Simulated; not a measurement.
**AlBH (doublet): correlated methods under varied settings at distance B1–H3 = 1.313 Å**

What do other methods, bases and active spaces give for AlBH (doublet) at this geometry, and how long do they take?

The runs use an electronic-structure code, Gaussian basis; the settings change from run to run.

**1. The geometry**

The geometry derives from a PBE0/def2-TZVP stationary point (not a proven minimum). One bond is set to the value named and the two fragments are kept rigid.

3 atoms, charge 0, spin multiplicity 2.

Atoms are counted from 1 here; the program's logs count them from 0.

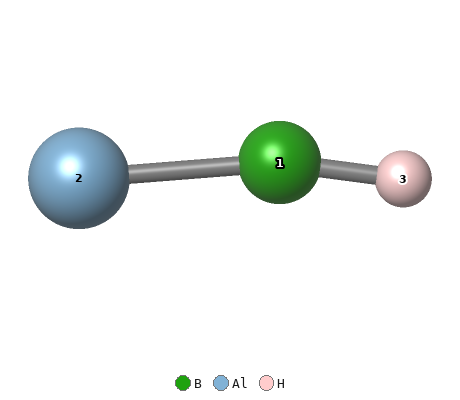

The geometry (boron green, aluminium light blue, hydrogen pink); atoms are numbered from 1 in the order of the file.

**2. MRCISD+Q(7,4)/def2-SVP**

File in.yaml:

```yaml
crystal:
  periodic: [false, false, false]
  atoms:
    - {symbol: B, position_ang: [0.000000, -0.099050, 0.276074]}
    - {symbol: Al, position_ang: [0.000000, -0.040419, -1.843301]}
    - {symbol: H, position_ang: [0.000000, 0.139470, 1.567227]}
basis:
  gaussian: {orbitals: def2-SVP}
magnetization: {spin_polarized: false, initial_magnetization: 1}
correlation: {method: fic_mrcisd_q, electrons: outside_noble_gas, active_space: {window: {electrons: 7, orbitals: 4}}}
scf: {lower_state_search: light}
```

The run is started by

```console
$ dft run in.yaml --threads 1 --pin off --events-out ev --progress --plain --max-ram 2393MiB
```

Output, cut to the lines that bear on the results:

```text
Functional definition: HF
  name "HF"
  cite "Fock, Z. Phys. 61, 126 (1930) doi:10.1007/BF01340294"
  parent pbe
[...]
357 factors; integrals over basis functions are off by at most 9.6e-4 eV
[...]
mean field -7264.16466589 eV, -266.9531276437 hartree, gradient 7.2e-7 eV, S^2 0.750000; 9 other end points of the search recorded, 0 dependent functions left out
reference -7264.16466589 eV, -266.9531276437 hartree; 10, 9 occupied and 27, 28 virtual orbitals, 357 factors
state -7264.16466589 eV, -266.9531276437 hartree
contracted CI cycle   1: correlation 0.00000000 eV, 0.0000000000 hartree, residual 1.25e1 eV
contracted CI cycle   2: correlation -3.29497552 eV, -0.1210881169 hartree, residual 2.38e0 eV
contracted CI cycle   3: correlation -3.45661011 eV, -0.1270280786 hartree, residual 7.86e-1 eV
contracted CI cycle   4: correlation -3.47585128 eV, -0.1277351785 hartree, residual 2.82e-1 eV
contracted CI cycle   5: correlation -3.47828126 eV, -0.1278244785 hartree, residual 1.17e-1 eV
contracted CI cycle   6: correlation -3.47879778 eV, -0.1278434602 hartree, residual 5.76e-2 eV
contracted CI cycle   7: correlation -3.47891822 eV, -0.1278478863 hartree, residual 2.72e-2 eV
contracted CI cycle   8: correlation -3.47894591 eV, -0.1278489041 hartree, residual 1.23e-2 eV
contracted CI cycle   9: correlation -3.47895057 eV, -0.1278490753 hartree, residual 4.24e-3 eV
contracted CI cycle  10: correlation -3.47895106 eV, -0.1278490935 hartree, residual 1.36e-3 eV
contracted CI cycle  11: correlation -3.47895112 eV, -0.1278490954 hartree, residual 4.70e-4 eV
state -7264.16466589 eV, -266.9531276437 hartree; corrected -7268.02917452 eV, -267.0951457166 hartree
Total energy: -7268.02917452 eV, -267.0951457166 hartree
```

Run time: 2 s. Hardware: 1 thread of Arm Neoverse N1, shared host.

From the report: 4 determinants; active occupations 2.00, 2.00, 2.00, 1.00.

**3. MP2 on ROHF/6-31G**

File in.yaml:

```yaml
crystal:
  periodic: [false, false, false]
  atoms:
    - {symbol: B, position_ang: [0.000000, -0.099050, 0.276074]}
    - {symbol: Al, position_ang: [0.000000, -0.040419, -1.843301]}
    - {symbol: H, position_ang: [0.000000, 0.139470, 1.567227]}
basis:
  gaussian: {orbitals: 6-31G}
magnetization: {spin_polarized: false, initial_magnetization: 1}
correlation: {method: mp2, electrons: outside_noble_gas}
```

Launched as before.

Output, cut to the lines that bear on the results:

```text
Functional definition: HF
  name "HF"
  cite "Fock, Z. Phys. 61, 126 (1930) doi:10.1007/BF01340294"
  parent pbe
[...]
296 factors; integrals over basis functions are off by at most 2.9e-4 eV
[...]
mean field -7266.01176529 eV, -267.0210072948 hartree, gradient 8.2e-7 eV, S^2 0.750000; 9 other end points of the search recorded, 0 dependent functions left out
[...]
6 core orbitals not correlated: weight in the atoms' cores, before any rotation towards them, 1.000 or more for the frozen orbitals, at most 0.000 for the correlated occupied ones
reference -7266.01176529 eV, -267.0210072948 hartree; 4, 3 occupied and 14, 15 virtual orbitals, 296 factors
second order -1.68589382 eV of doubles, -0.02025546 eV of singles
Total energy: -7267.71791457 eV, -267.0837071244 hartree
```

Wall time 1.5 s (1 thread of Arm Neoverse N1, shared host).

**4. CISDT/STO-3G**

Edit in.yaml of step 3 so:

```diff
@@ -7,4 +7,5 @@
 basis:
-  gaussian: {orbitals: 6-31G}
+  gaussian: {orbitals: STO-3G}
 magnetization: {spin_polarized: false, initial_magnetization: 1}
-correlation: {method: mp2, electrons: outside_noble_gas}
+correlation: {active_space: {ras: {orbitals: [3, 1, 5], electrons: 7, max_holes: 3, max_particles: 3}, fixed_orbitals: true}}
+output: {forces: true}
```

Same command.

Output, cut to the lines that bear on the results:

```text
Functional definition: HF
  name "HF"
  cite "Fock, Z. Phys. 61, 126 (1930) doi:10.1007/BF01340294"
  parent pbe
[...]
166 factors; integrals over basis functions are off by at most 1.6e-4 eV
[...]
mean field -7177.15828483 eV, -263.7557021150 hartree, gradient 3.7e-6 eV, S^2 0.750000; 10 other end points of the search recorded, 0 dependent functions left out
reference -7177.15828483 eV, -263.7557021150 hartree; 10, 9 occupied and 5, 6 virtual orbitals, 166 factors
state -7179.20896959 eV, -263.8310633898 hartree
[...]
Total energy: -7179.20896959 eV, -263.8310633898 hartree
Atom 0 at     0.000000    -0.099050     0.276074 Å, force    -0.000000     0.344425     2.152931 eV/Å
Atom 1 at     0.000000    -0.040419    -1.843301 Å, force     0.000000     0.044465     0.460511 eV/Å
Atom 2 at     0.000000     0.139470     1.567227 Å, force     0.000000    -0.388891    -2.613443 eV/Å
Dipole moment:    -0.000000     0.007297    -0.441747 e Å
```

Wall time 0.66 s (1 thread of Arm Neoverse N1, shared host).

From the report: 1,510 determinants.

**5. CASCI(13,7)/6-31G**

File in.yaml:

```yaml
crystal:
  periodic: [false, false, false]
  atoms:
    - {symbol: B, position_ang: [0.000000, -0.099050, 0.276074]}
    - {symbol: Al, position_ang: [0.000000, -0.040419, -1.843301]}
    - {symbol: H, position_ang: [0.000000, 0.139470, 1.567227]}
basis:
  gaussian: {orbitals: 6-31G}
magnetization: {spin_polarized: false, initial_magnetization: 1}
correlation: {active_space: {window: {electrons: 13, orbitals: 7}, fixed_orbitals: true, states: [{multiplicity: 2, weights: [0.5, 1, 1, 1]}], root: 1}}
output: {forces: true}
```

Same command.

Output, cut to the lines that bear on the results:

```text
Functional definition: HF
  name "HF"
  cite "Fock, Z. Phys. 61, 126 (1930) doi:10.1007/BF01340294"
  parent pbe
[...]
492 factors; integrals over basis functions are off by at most 1.6e-7 eV
[...]
mean field -7266.01178866 eV, -267.0210081536 hartree, gradient 8.2e-7 eV, S^2 0.750000; 9 other end points of the search recorded, 0 dependent functions left out
reference -7266.01178866 eV, -267.0210081536 hartree; 10, 9 occupied and 14, 15 virtual orbitals, 492 factors
state -7266.01178866 eV, -267.0210081536 hartree
state -7262.82027824 eV, -266.9037223090 hartree
state -7258.44205292 eV, -266.7428254960 hartree
state -7255.80285820 eV, -266.6458368792 hartree
[...]
Total energy: -7262.82027824 eV, -266.9037223090 hartree
Atom 0 at     0.000000    -0.099050     0.276074 Å, force    -0.000000     1.034559     1.130683 eV/Å
Atom 1 at     0.000000    -0.040419    -1.843301 Å, force     0.000000    -0.239355     1.388396 eV/Å
Atom 2 at     0.000000     0.139470     1.567227 Å, force     0.000000    -0.795204    -2.519079 eV/Å
Dipole moment:     0.000000     0.130365    -0.094431 e Å
```

It took 1.1 s on 1 thread of Arm Neoverse N1, shared host.

From the report: 6 determinants; active occupations (of the averaged states) 2.00, 2.00, 2.00, 1.86, 1.71, 1.71, 1.71.

**6. CCSDT(Q) on UHF/6-31G**

File in.yaml:

```yaml
crystal:
  periodic: [false, false, false]
  atoms:
    - {symbol: B, position_ang: [0.000000, -0.099050, 0.276074]}
    - {symbol: Al, position_ang: [0.000000, -0.040419, -1.843301]}
    - {symbol: H, position_ang: [0.000000, 0.139470, 1.567227]}
basis:
  gaussian: {orbitals: 6-31G}
magnetization: {spin_polarized: true, initial_magnetization: 1}
correlation: {method: ccsdt_q, electrons: valence}
scf: {lower_state_search: full}
output: {forces: true}
```

The command is unchanged.

Output, cut to the lines that bear on the results:

```text
Functional definition: HF
  name "HF"
  cite "Fock, Z. Phys. 61, 126 (1930) doi:10.1007/BF01340294"
  parent pbe
[...]
492 factors; integrals over basis functions are off by at most 1.6e-7 eV
[...]
mean field -7266.14017848 eV, -267.0257263923 hartree, gradient 5.3e-9 eV, S^2 1.181903; 38 other end points of the search recorded, 0 dependent functions left out
determinant -7266.14017848 eV, -267.0257263923 hartree, with singles and doubles -7268.46761570 eV, -267.1112581326 hartree
determinant -7266.13497235 eV, -267.0255350708 hartree, with singles and doubles -7268.46873470 eV, -267.1112992550 hartree
determinant -7266.09447316 eV, -267.0240467528 hartree, with singles and doubles -7268.46724624 eV, -267.1112445552 hartree
determinant -7266.07134549 eV, -267.0231968267 hartree, with singles and doubles -7268.50285477 eV, -267.1125531445 hartree
[...]
6 core orbitals not correlated: weight in the atoms' cores, before any rotation towards them, 1.000 or more for the frozen orbitals, at most 0.000 for the correlated occupied ones
reference -7266.04025295 eV, -267.0220541968 hartree; 4, 3 occupied and 14, 15 virtual orbitals, 492 factors
second order -1.68003891 eV of doubles, -0.00000000 eV of singles
cycle   1  -2.14642576 eV  change   -4.7e-1 eV  update   8.1e-2
[...]
cycle  34  -2.54563426 eV  change    3.1e-7 eV  update   6.4e-7
perturbative correction -0.00388302 eV, -0.0001426983 hartree
[...]
Total energy: -7268.58977022 eV, -267.1157472285 hartree
Atom 0 at     0.000000    -0.099050     0.276074 Å, force    -0.000000     0.195095     2.738590 eV/Å
Atom 1 at     0.000000    -0.040419    -1.843301 Å, force    -0.000000     0.062300    -1.049730 eV/Å
Atom 2 at     0.000000     0.139470     1.567227 Å, force     0.000000    -0.257395    -1.688860 eV/Å
Dipole moment:     0.000000    -0.067703     0.160427 e Å
```

Wall time 24 s (1 thread of Arm Neoverse N1, shared host).

From the report: ⟨S²⟩ of the determinant 0.763 (pure doublet: 0.75); correlation -2.5495 eV; T1 0.034; largest double amplitude 0.12.

**7. BCCD(T) on UHF/cc-pVDZ**

Edit in.yaml of step 6 so:

```diff
@@ -7,6 +7,6 @@
 basis:
-  gaussian: {orbitals: 6-31G}
+  gaussian: {orbitals: cc-pVDZ}
 magnetization: {spin_polarized: true, initial_magnetization: 1}
-correlation: {method: ccsdt_q, electrons: valence}
-scf: {lower_state_search: full}
+correlation: {method: bccd_t, electrons: all, diis_vectors: 12}
+accuracy: high
 output: {forces: true}
```

The command is unchanged.

Output, cut to the lines that bear on the results:

```text
Functional definition: HF
  name "HF"
  cite "Fock, Z. Phys. 61, 126 (1930) doi:10.1007/BF01340294"
  parent pbe
[...]
724 factors; integrals over basis functions are off by at most 3.2e-9 eV
[...]
mean field -7267.19905215 eV, -267.0646392821 hartree, gradient 1.8e-8 eV, S^2 1.261752; 36 other end points of the search recorded, 0 dependent functions left out
determinant -7267.19905215 eV, -267.0646392821 hartree, with singles and doubles -7270.94288648 eV, -267.2022226561 hartree
determinant -7267.19481229 eV, -267.0644834700 hartree, with singles and doubles -7270.94072254 eV, -267.2021431328 hartree
determinant -7267.15853226 eV, -267.0631502035 hartree, with singles and doubles -7270.94023517 eV, -267.2021252221 hartree
determinant -7267.10387086 eV, -267.0611414340 hartree, with singles and doubles -7271.00442950 eV, -267.2044843204 hartree
[...]
determinant -7267.10387086 eV, -267.0611414340 hartree, with singles and doubles -7271.00561457 eV, -267.2045278707 hartree
determinant -7267.06919427 eV, -267.0598670929 hartree, with singles and doubles -7271.00232456 eV, -267.2044069651 hartree
reference -7267.10387086 eV, -267.0611414340 hartree; 10, 9 occupied and 27, 28 virtual orbitals, 724 factors
second order -2.89644299 eV of doubles, -0.00000000 eV of singles
cycle   1  -3.91141224 eV  change   -9.7e-3 eV  update   1.1e-2
[...]
cycle  27  -3.89917437 eV  change  -3.3e-10 eV  update   1.1e-9
perturbative correction -0.11537575 eV, -0.0042399806 hartree
[...]
Total energy: -7271.11842097 eV, -267.2086734296 hartree
Atom 0 at     0.000000    -0.099050     0.276074 Å, force     0.000000     0.383783     2.512914 eV/Å
Atom 1 at     0.000000    -0.040419    -1.843301 Å, force    -0.000000    -0.008017    -0.729344 eV/Å
Atom 2 at     0.000000     0.139470     1.567227 Å, force    -0.000000    -0.375766    -1.783570 eV/Å
Dipole moment:     0.000000     0.019580     0.150359 e Å
```

Wall time 83 s (1 thread of Arm Neoverse N1, shared host); peak memory 0.28 GiB.

From the report: ⟨S²⟩ of the determinant 0.850 (pure doublet: 0.75); correlation -4.0146 eV; largest double amplitude 0.06.

**8. BCCD(T) on UHF/cc-pVDZ**

Edit in.yaml of step 7 so:

```diff
@@ -9,3 +9,3 @@
 magnetization: {spin_polarized: true, initial_magnetization: 1}
-correlation: {method: bccd_t, electrons: all, diis_vectors: 12}
+correlation: {method: bccd_t, electrons: all}
 accuracy: high
```

Same command.

Output, cut to the lines that bear on the results:

```text
Functional definition: HF
  name "HF"
  cite "Fock, Z. Phys. 61, 126 (1930) doi:10.1007/BF01340294"
  parent pbe
[...]
724 factors; integrals over basis functions are off by at most 3.2e-9 eV
[...]
mean field -7267.19905215 eV, -267.0646392821 hartree, gradient 1.8e-8 eV, S^2 1.261752; 36 other end points of the search recorded, 0 dependent functions left out
determinant -7267.19905215 eV, -267.0646392821 hartree, with singles and doubles -7270.94288648 eV, -267.2022226561 hartree
determinant -7267.19481229 eV, -267.0644834700 hartree, with singles and doubles -7270.94072254 eV, -267.2021431328 hartree
determinant -7267.15853226 eV, -267.0631502035 hartree, with singles and doubles -7270.94023517 eV, -267.2021252221 hartree
determinant -7267.10387086 eV, -267.0611414340 hartree, with singles and doubles -7271.00442950 eV, -267.2044843204 hartree
[...]
determinant -7267.10387086 eV, -267.0611414340 hartree, with singles and doubles -7271.00561457 eV, -267.2045278707 hartree
determinant -7267.06919427 eV, -267.0598670929 hartree, with singles and doubles -7271.00232456 eV, -267.2044069651 hartree
reference -7267.10387086 eV, -267.0611414340 hartree; 10, 9 occupied and 27, 28 virtual orbitals, 724 factors
second order -2.89644299 eV of doubles, -0.00000000 eV of singles
cycle   1  -3.91141224 eV  change   -9.7e-3 eV  update   1.1e-2
[...]
cycle  27  -3.89917437 eV  change  -2.9e-10 eV  update   1.9e-9
perturbative correction -0.11537575 eV, -0.0042399806 hartree
[...]
Total energy: -7271.11842097 eV, -267.2086734296 hartree
Atom 0 at     0.000000    -0.099050     0.276074 Å, force    -0.000000     0.383783     2.512914 eV/Å
Atom 1 at     0.000000    -0.040419    -1.843301 Å, force     0.000000    -0.008017    -0.729344 eV/Å
Atom 2 at     0.000000     0.139470     1.567227 Å, force     0.000000    -0.375766    -1.783570 eV/Å
Dipole moment:     0.000000     0.019580     0.150359 e Å
```

Run time: 83 s. Hardware: 1 thread of Arm Neoverse N1, shared host; peak memory 0.28 GiB.

From the report: ⟨S²⟩ of the determinant 0.850 (pure doublet: 0.75); correlation -4.0146 eV; largest double amplitude 0.06.

**9. All runs side by side**

Where basis and cores are those of an earlier FCI/6-31G run (-7268.5911 eV), and the state is the same kind, the miss against it is given.

```
                                           level         correlated  functions  energy (eV)  from FCI (meV)    time
                          MRCISD+Q(7,4)/def2-SVP  outside noble gas         37   -7268.0292                     2 s
                               MP2 on ROHF/6-31G  outside noble gas         24   -7267.7179           873.2   1.5 s
                                    CISDT/STO-3G  outside noble gas         15   -7179.2090                  0.66 s
CASCI(13,7)/6-31G (excited root 1 of an average)                            24   -7262.8203                   1.1 s
                           CCSDT(Q) on UHF/6-31G            valence         24   -7268.5898             1.4    24 s
                          BCCD(T) on UHF/cc-pVDZ                all         37   -7271.1184                    83 s
                          BCCD(T) on UHF/cc-pVDZ                all         37   -7271.1184                    83 s
```

**10. Summary of results**

```
quantity                         value
    runs                             7
quickest          CISDT/STO-3G, 0.66 s
 slowest  BCCD(T) on UHF/cc-pVDZ, 83 s
```

Total energies in different bases, with other cores or another treatment of relativity can't be set against each other. BCCD(T) on UHF/cc-pVDZ took 125 times as long as CISDT/STO-3G; the jobs differ in more than the method. Among the correlated runs with a miss given, it spans +1 to +873 meV.
